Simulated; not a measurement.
# ε₂ of KCl: r²SCAN, PBE and LDA compared

Sylvite (KCl), space group Fm3̄m (No. 225), a = 6.293 Å. The same cell was run with r²SCAN, PBE and LDA on 8 × 8 × 8 k-points, from independent transitions between the bands. The plot shows ε₂.

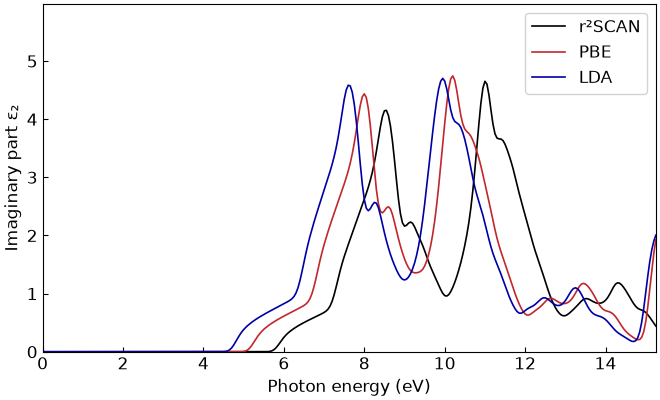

| functional | smallest vertical gap (eV) | ε∞ | one peak of ε₂ (eV) |
| --- | --- | --- | --- |
| r²SCAN | 5.83 | 2.43 | 11.0 |
| PBE | 5.19 | 2.57 | 10.2 |
| LDA | 4.74 | 2.68 | 10.0 |

r²SCAN opens the widest vertical gap, 5.83 eV, 1.09 eV more than LDA, and has the lowest ε∞. Small bumps can be left over from the k-mesh. The attraction between electron and hole is left out; with a gap this wide it binds excitons that shape the first part of a measured spectrum. Local fields are left out. All of these functionals as a rule give too small a gap.

Unless a measurement is named, the values are calculated.

Measured cost of the runs behind these results (SCF and optical response, KCl, 2 atoms, k-mesh 6×6×6, dense mesh 8×8×8), all on 4 threads of Intel Xeon Platinum 8559C (Emerald Rapids), shared host:

| level | cutoff | wall time |
| --- | --- | --- |
| PBE | 420 eV | 2.9 s |
| LDA | 420 eV | 2.8 s |
| r2SCAN | 500 eV | 5.1 s |
